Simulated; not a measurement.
**Geometry relaxation, with input and output: C4H6MoO4S4 (part 1 of 2)**

System: C4H6MoO4S4 (cis-MoO2(S2COMe)2).
Method: RKS PBE-D4/def2-SVP.

The geometry: GFN2-xTB start. Figures and captions count atoms from 1; the log counts them from 0 in places.

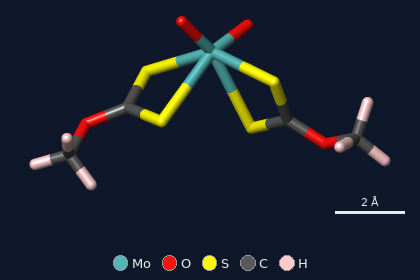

Fig. 1: The structure as given in the input (stick view, seen at a tilt). Sticks mark near contacts. Bond lengths as drawn: C–H 1.09 Å, C–O 1.30 to 1.42 Å, C–S 1.67 to 1.73 Å, Mo–O 1.63 to 1.64 Å and Mo–S 2.49 to 2.73 Å.

**Input**
```yaml
crystal:
  periodic: [false, false, false]
  atoms:
    - {symbol: Mo, position_ang: [0.578390, -0.258700, 1.806900]}
    - {symbol: O, position_ang: [-0.303340, -0.142380, 3.178280]}
    - {symbol: O, position_ang: [2.208660, -0.196230, 1.914870]}
    - {symbol: S, position_ang: [-1.862150, -0.147190, 0.589260]}
    - {symbol: C, position_ang: [-1.567700, 1.495170, 0.666150]}
    - {symbol: O, position_ang: [-2.534820, 2.322360, 0.381860]}
    - {symbol: C, position_ang: [-2.289460, 3.720150, 0.422900]}
    - {symbol: S, position_ang: [0.017380, 2.051670, 1.057910]}
    - {symbol: H, position_ang: [-3.237200, 4.193210, 0.177140]}
    - {symbol: H, position_ang: [-1.956630, 4.020880, 1.418930]}
    - {symbol: H, position_ang: [-1.522410, 3.993110, -0.305350]}
    - {symbol: S, position_ang: [0.483890, -2.687050, 1.247550]}
    - {symbol: C, position_ang: [1.103160, -2.301860, -0.308030]}
    - {symbol: O, position_ang: [1.490290, -3.310890, -1.040920]}
    - {symbol: C, position_ang: [1.974450, -3.051780, -2.351370]}
    - {symbol: S, position_ang: [1.129940, -0.709940, -0.823360]}
    - {symbol: H, position_ang: [2.203600, -4.024250, -2.779240]}
    - {symbol: H, position_ang: [1.213540, -2.537770, -2.943190]}
    - {symbol: H, position_ang: [2.870420, -2.428500, -2.310270]}
basis:
  gaussian: {orbitals: def2-SVP}
hamiltonian: {xc: pbe, dispersion: d4}
scf: {lower_state_search: "off"}
output: {orbitals: {seedname: orbitals}}
relax: {f_tol: 0.03, max_steps: 70}
```

Hardware: 2 CPU threads and a GPU, shared host.

Run as:
```bash
dft run in.yaml --threads 2 --pin off --events-out ev --progress --plain --max-ram 32768MiB --backend cuda --devices 0, --max-vram 18GiB
```

**What the program printed**
```
Functional definition: PBE
  name "PBE"
  cite "Perdew, Burke & Ernzerhof, Phys. Rev. Lett. 77, 3865 (1996) doi:10.1103/PhysRevLett.77.3865"
  parent pbe
  parameter kappa = 0.804
  parameter beta = 0.06672455060314922
  exchange = pbe_x(kappa = kappa, mu = beta*pi^2/3)
  correlation = pbe_c(beta = beta)
these checks for a lower state are left out or cut short: stability, starts, cluster_reference, orbital_swaps, neighbouring_geometries, increment
2675 factors; their error is unknown
mean field evaluation 1: about -57559.6451 eV, gradient 1.0e2 eV
mean field evaluation 2: about -57246.0739 eV, gradient 3.3e2 eV
mean field evaluation 4: about -57575.4983 eV, gradient 4.6e1 eV
mean field evaluation 8: about -57581.4455 eV, gradient 2.6e0 eV
mean field evaluation 16: about -57581.3243 eV, gradient 3.1e-1 eV
mean field evaluation 32: about -57581.3244 eV, gradient 2.3e-6 eV
mean field -57581.32444528 eV, -2116.0746433404 hartree, gradient 2.3e-6 eV, S^2 0.000000; 0 other end points of the search recorded, 0 dependent functions left out
the calculation of the forces begins
reference -57581.32452264 eV, -2116.0746461834 hartree; 70, 70 occupied and 175, 175 virtual orbitals, 2675 factors
relax step   1: F+E_penalty+E_count = -57582.27892238 eV  Δ(F+E_penalty+E_count) = +0.000e0 eV  max|allowed force component| = 5.108e0 eV/Å  Δτ_max = 0.0000 Å  (29 SCF iters, accepted)
these checks for a lower state are left out or cut short: stability, starts, cluster_reference, orbital_swaps, neighbouring_geometries, increment
2675 factors; their error is unknown
mean field -57581.92530055 eV, -2116.0967243644 hartree, gradient 2.4e-6 eV, S^2 0.000000; 0 other end points of the search recorded, 0 dependent functions left out
[... from here on the field's lines of each further geometry are left out, up to the last ...]
relax step   2: F+E_penalty+E_count = -57582.86715873 eV  Δ(F+E_penalty+E_count) = -5.882e-1 eV  max|allowed force component| = 7.806e-1 eV/Å  Δτ_max = 0.1944 Å  (29 SCF iters, accepted)
relax step   3: F+E_penalty+E_count = -57582.90465781 eV  Δ(F+E_penalty+E_count) = -3.750e-2 eV  max|allowed force component| = 9.168e-1 eV/Å  Δτ_max = 0.1949 Å  (28 SCF iters, accepted)
relax step   4: F+E_penalty+E_count = -57582.93327174 eV  Δ(F+E_penalty+E_count) = -2.861e-2 eV  max|allowed force component| = 6.781e-1 eV/Å  Δτ_max = 0.1125 Å  (31 SCF iters, accepted)
relax step   5: F+E_penalty+E_count = -57582.95695159 eV  Δ(F+E_penalty+E_count) = -2.368e-2 eV  max|allowed force component| = 3.562e-1 eV/Å  Δτ_max = 0.1213 Å  (30 SCF iters, accepted)
relax step   6: F+E_penalty+E_count = -57582.97688786 eV  Δ(F+E_penalty+E_count) = -1.994e-2 eV  max|allowed force component| = 9.210e-2 eV/Å  Δτ_max = 0.0576 Å  (22 SCF iters, accepted)
relax step   7: F+E_penalty+E_count = -57582.98126555 eV  Δ(F+E_penalty+E_count) = -4.378e-3 eV  max|allowed force component| = 1.146e-1 eV/Å  Δτ_max = 0.1165 Å  (23 SCF iters, accepted)
relax step   8: F+E_penalty+E_count = -57582.98080122 eV  Δ(F+E_penalty+E_count) = +4.643e-4 eV  max|allowed force component| = 1.143e-1 eV/Å  Δτ_max = 0.0623 Å  (24 SCF iters, rejected (line search))
relax step   9: F+E_penalty+E_count = -57582.98469740 eV  Δ(F+E_penalty+E_count) = -3.432e-3 eV  max|allowed force component| = 8.476e-2 eV/Å  Δτ_max = 0.0311 Å  (25 SCF iters, accepted)
relax step  10: F+E_penalty+E_count = -57582.98760809 eV  Δ(F+E_penalty+E_count) = -2.911e-3 eV  max|allowed force component| = 8.952e-2 eV/Å  Δτ_max = 0.0981 Å  (23 SCF iters, accepted)
relax step  11: F+E_penalty+E_count = -57582.98521460 eV  Δ(F+E_penalty+E_count) = +2.393e-3 eV  max|allowed force component| = 1.532e-1 eV/Å  Δτ_max = 0.0652 Å  (24 SCF iters, rejected (line search))
relax step  12: F+E_penalty+E_count = -57582.98888473 eV  Δ(F+E_penalty+E_count) = -1.277e-3 eV  max|allowed force component| = 3.143e-2 eV/Å  Δτ_max = 0.0318 Å  (24 SCF iters, accepted)
the calculation of the forces begins
reference -57582.05290324 eV, -2116.1014136768 hartree; 70, 70 occupied and 175, 175 virtual orbitals, 2675 factors
relax step  13: F+E_penalty+E_count = -57582.98928866 eV  Δ(F+E_penalty+E_count) = -4.039e-4 eV  max|allowed force component| = 4.037e-2 eV/Å  Δτ_max = 0.0306 Å  (24 SCF iters, accepted)
these checks for a lower state are left out or cut short: stability, starts, cluster_reference, orbital_swaps, neighbouring_geometries, increment
2675 factors; their error is unknown
mean field evaluation 128: about -57582.0528 eV, gradient 1.3e-6 eV
mean field -57582.05282287 eV, -2116.1014107232 hartree, gradient 1.3e-6 eV, S^2 0.000000; 0 other end points of the search recorded, 0 dependent functions left out
the calculation of the forces begins
reference -57582.05290138 eV, -2116.1014136086 hartree; 70, 70 occupied and 175, 175 virtual orbitals, 2675 factors
relax step  14: F+E_penalty+E_count = -57582.98947271 eV  Δ(F+E_penalty+E_count) = -1.841e-4 eV  max|allowed force component| = 1.610e-2 eV/Å  Δτ_max = 0.0108 Å  (25 SCF iters, accepted)
```

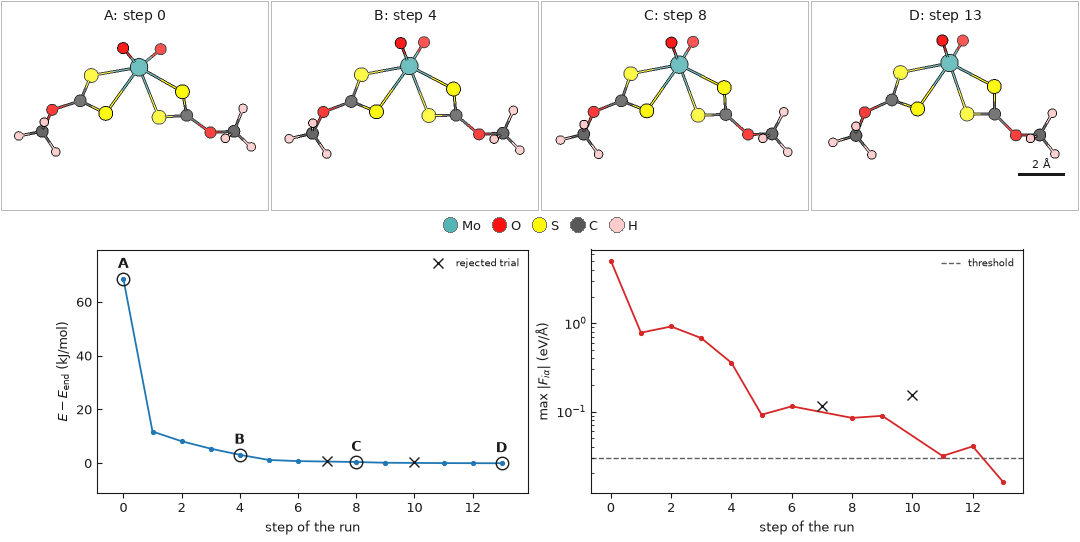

Fig. 2: Frames of the relaxation (ball-and-stick view, seen at a tilt) above the curves, on which the letters mark them (the first geometry is step 0 here and step 1 in the log).

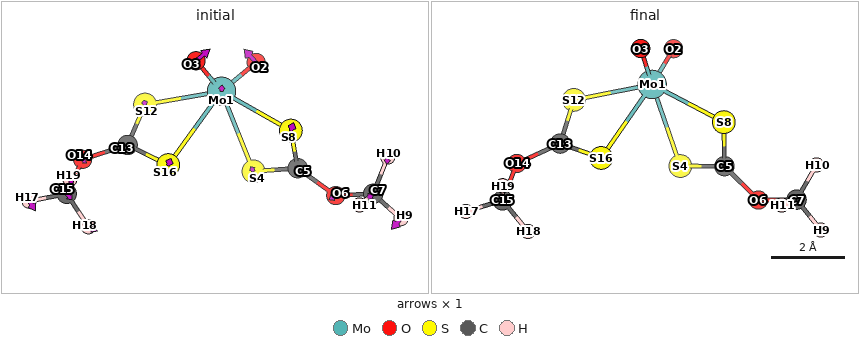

Fig. 3: Before (left) and after (right) the relaxation, at one scale (ball-and-stick view, seen at a tilt). The pink arrows give the displacements, at true length. The energy falls by 68.6 kJ/mol in 13 geometry steps. The largest force component goes from 5.1 to 0.016 eV/Å. The line search rejected the trial steps at points 7, 10 (counted from 0) and went back. O2 moves most after the best rigid fit: 0.58 Å. By element the largest moves are O 0.58 Å, H 0.45 Å, S 0.29 Å, C 0.26 Å, Mo 0.20 Å. Among the contacts that change: Mo1–O3 1.635 → 1.705 Å, Mo1–O2 1.635 → 1.701 Å, Mo1–S16 2.725 → 2.776 Å, Mo1–S12 2.494 → 2.467 Å. Among the angles that change: O2–Mo1–S8 93.7° → 106.7°, O3–Mo1–S12 95.2° → 107.2°, O2–Mo1–O3 118.7° → 108.0°. (Atoms are counted from 1 in the order of the input.)

```
Total energy: -57582.98955123 eV, -2116.1358348554 hartree
Atom 0 at     0.606927    -0.295593     2.003671 Å, force     0.001911    -0.002015     0.001067 eV/Å
Atom 1 at    -0.151557    -0.600961     3.495583 Å, force     0.004037     0.002744    -0.001285 eV/Å
Atom 2 at     2.221688     0.153943     2.315922 Å, force    -0.008235    -0.003827    -0.003748 eV/Å
Atom 3 at    -1.795275    -0.262626     0.714256 Å, force    -0.004680     0.002412    -0.008349 eV/Å
Atom 4 at    -1.522312     1.400794     0.697674 Å, force    -0.005809    -0.007743     0.009890 eV/Å
Atom 5 at    -2.439910     2.208316     0.183275 Å, force     0.016101     0.000957     0.007999 eV/Å
Atom 6 at    -2.219426     3.627503     0.192485 Å, force    -0.000238    -0.000785    -0.004322 eV/Å
Atom 7 at    -0.025706     2.016675     1.340076 Å, force    -0.000750     0.000579    -0.002414 eV/Å
Atom 8 at    -3.129673     4.075214    -0.243250 Å, force    -0.002501     0.003625    -0.002485 eV/Å
Atom 9 at    -2.069939     3.990684     1.229965 Å, force    -0.001451     0.001333     0.001575 eV/Å
Atom 10 at    -1.332292     3.888413    -0.420164 Å, force    -0.001962    -0.000708    -0.003401 eV/Å
Atom 11 at     0.629908    -2.666468     1.321223 Å, force     0.000398     0.001351    -0.002870 eV/Å
Atom 12 at     1.140196    -2.204729    -0.275334 Å, force     0.006521    -0.011752     0.006480 eV/Å
Atom 13 at     1.369954    -3.219203    -1.098290 Å, force     0.000600     0.012239    -0.002184 eV/Å
Atom 14 at     1.780662    -2.930772    -2.443956 Å, force    -0.003387    -0.001915    -0.001518 eV/Å
Atom 15 at     1.287731    -0.573433    -0.673448 Å, force    -0.001239     0.003136     0.000548 eV/Å
Atom 16 at     1.906394    -3.912090    -2.934058 Å, force    -0.000139     0.001600     0.000514 eV/Å
Atom 17 at     1.007036    -2.328730    -2.963125 Å, force     0.001065    -0.001286     0.004328 eV/Å
Atom 18 at     2.735605    -2.366927    -2.442485 Å, force    -0.000244     0.000056     0.000178 eV/Å
Dipole moment:    -0.220253     0.395939    -1.133566 e Å
Checks for a lower state left out: stability, starts, cluster_reference, orbital_swaps, neighbouring_geometries, increment
```

**Trajectory as extended XYZ (Å, eV, eV/Å), 14 frames, from step=1 to step=14**
```
19
Properties=species:S:1:pos:R:3:forces:R:3 step=1 energy=-57582.27892
Mo    0.5784   -0.2587    1.8069   -2.7083  -0.6935  -5.1080
O    -0.3033   -0.1424    3.1783   -1.4597   0.0011   4.3784
O     2.2087   -0.1962    1.9149    4.4047   0.6476   1.3698
S    -1.8621   -0.1472    0.5893   -0.2439  -0.5926  -0.0254
C    -1.5677    1.4952    0.6662    0.4634  -0.6567  -0.0603
O    -2.5348    2.3224    0.3819   -0.8127   0.3941  -0.2392
C    -2.2895    3.7201    0.4229   -0.0533  -0.0620  -0.0149
S     0.0174    2.0517    1.0579    0.5580   0.2145   0.0275
H    -3.2372    4.1932    0.1771   -0.4765   0.3145  -0.1344
H    -1.9566    4.0209    1.4189    0.1482   0.1860   0.5342
H    -1.5224    3.9931   -0.3054    0.3718   0.1997  -0.4122
S     0.4839   -2.6871    1.2475   -0.3001  -0.0992   0.5077
C     1.1032   -2.3019   -0.3080   -0.2808   0.5831   0.1185
O     1.4903   -3.3109   -1.0409    0.1159  -0.9843  -0.0726
C     1.9745   -3.0518   -2.3514   -0.0270  -0.0836   0.0633
S     1.1299   -0.7099   -0.8234    0.0890   0.5789  -0.3620
H     2.2036   -4.0243   -2.7792    0.1301  -0.5368  -0.2565
H     1.2135   -2.5378   -2.9432   -0.3821   0.2560  -0.3315
H     2.8704   -2.4285   -2.3103    0.4633   0.3330   0.0177
19
Properties=species:S:1:pos:R:3:forces:R:3 step=2 energy=-57582.86716
Mo    0.5739   -0.2615    1.8175   -0.5103  -0.0977  -0.7806
O    -0.2543   -0.2844    3.3016    0.2543  -0.1407   0.3502
O     2.2503   -0.0484    2.0033    0.1944   0.2171   0.3940
S    -1.8880   -0.1680    0.5915    0.0628  -0.2069   0.0127
C    -1.5601    1.4786    0.6146   -0.0180  -0.2225   0.2340
O    -2.5383    2.3263    0.3628   -0.2769   0.0940  -0.2300
C    -2.2902    3.7308    0.4163    0.0368   0.0574  -0.0251
S     0.0293    2.0359    1.0297    0.2854  -0.0064   0.0511
H    -3.2470    4.2142    0.1753   -0.1484   0.1010  -0.0443
H    -1.9524    4.0270    1.4253    0.0429   0.0438   0.1625
H    -1.5195    4.0144   -0.3216    0.1009   0.0948  -0.1294
S     0.4500   -2.6691    1.2400   -0.1258   0.0209   0.2748
C     1.0607   -2.2903   -0.3311    0.1559   0.3069  -0.0419
O     1.4705   -3.3181   -1.0482   -0.1003  -0.4486   0.0135
C     1.9741   -3.0661   -2.3605    0.0063   0.0002  -0.0778
S     1.1417   -0.6921   -0.8510   -0.0349   0.2263   0.0237
H     2.2111   -4.0497   -2.7877    0.0391  -0.1817  -0.0691
H     1.2114   -2.5474   -2.9675   -0.1004   0.0577  -0.1320
H     2.8768   -2.4322   -2.3104    0.1364   0.0846   0.0136
19
Properties=species:S:1:pos:R:3:forces:R:3 step=3 energy=-57582.90466
Mo    0.5561   -0.2613    1.7998    0.3212   0.0193   0.9168
O    -0.1990   -0.4683    3.3346    0.4457   0.1471  -0.8217
O     2.2168    0.1234    2.0416   -0.7546  -0.2032  -0.0593
S    -1.8873   -0.1753    0.5951    0.0072   0.0082   0.2585
C    -1.5775    1.4783    0.6835   -0.0398   0.1366  -0.6744
O    -2.5370    2.3331    0.3425   -0.0208  -0.1121   0.1465
C    -2.2867    3.7428    0.3989    0.0329   0.0719   0.0566
S     0.0342    2.0356    1.0375   -0.0734  -0.0405   0.3099
H    -3.2417    4.2299    0.1344    0.0001  -0.0009  -0.0072
H    -1.9735    4.0401    1.4217   -0.0052   0.0076  -0.0300
H    -1.4964    4.0308   -0.3246   -0.0066   0.0003  -0.0126
S     0.4384   -2.6577    1.2382    0.1834   0.0457   0.1110
C     1.0983   -2.2767   -0.3203   -0.2699  -0.0820  -0.3461
O     1.4485   -3.3242   -1.0570    0.0258  -0.0150   0.1282
C     1.9640   -3.0835   -2.3726    0.0503   0.0304  -0.0662
S     1.1608   -0.6761   -0.8495    0.1277   0.0450   0.1071
H     2.1861   -4.0776   -2.7976   -0.0067  -0.0129   0.0052
H     1.2126   -2.5489   -2.9893   -0.0058  -0.0209  -0.0135
H     2.8833   -2.4642   -2.3170   -0.0115  -0.0245  -0.0088
19
Properties=species:S:1:pos:R:3:forces:R:3 step=4 energy=-57582.93327
Mo    0.5669   -0.2648    1.8402    0.1808  -0.0383   0.6781
O    -0.1683   -0.5633    3.3640    0.3319   0.2082  -0.6298
O     2.2031    0.1825    2.1063   -0.5285  -0.2053  -0.0560
S    -1.9019   -0.1743    0.6762    0.1691   0.1542  -0.1751
C    -1.5641    1.4817    0.6216   -0.1852   0.0761   0.5296
O    -2.5323    2.3344    0.3000    0.1880  -0.1784  -0.1600
C    -2.2876    3.7464    0.3637    0.0401   0.0674  -0.0036
S     0.0083    2.0470    1.1464   -0.1802  -0.0628  -0.1683
H    -3.2472    4.2310    0.1094    0.0119  -0.0152  -0.0073
H    -1.9683    4.0391    1.3863   -0.0073  -0.0173  -0.0261
H    -1.5042    4.0434   -0.3644   -0.0193  -0.0063   0.0097
S     0.5031   -2.6587    1.2594   -0.0180  -0.0030  -0.1242
C     1.0653   -2.2789   -0.3431    0.4059   0.0420   0.0370
O     1.4155   -3.3247   -1.0839   -0.1973   0.0801   0.0716
C     1.9444   -3.0836   -2.3960    0.0060   0.0312  -0.0612
S     1.2338   -0.6629   -0.8145   -0.1723  -0.0895   0.0624
H     2.1636   -4.0792   -2.8205   -0.0151   0.0044   0.0103
H     1.2019   -2.5438   -3.0197    0.0098  -0.0240   0.0023
H     2.8681   -2.4713   -2.3316   -0.0203  -0.0234   0.0107
```

Timing: the PBE-D4/def2-SVP relaxation behind this (19 atoms in its input) took 48 s on one NVIDIA H100 GPU, with 2 threads of AMD EPYC 7R13. The machine and GPU were shared, and the program was a development build.
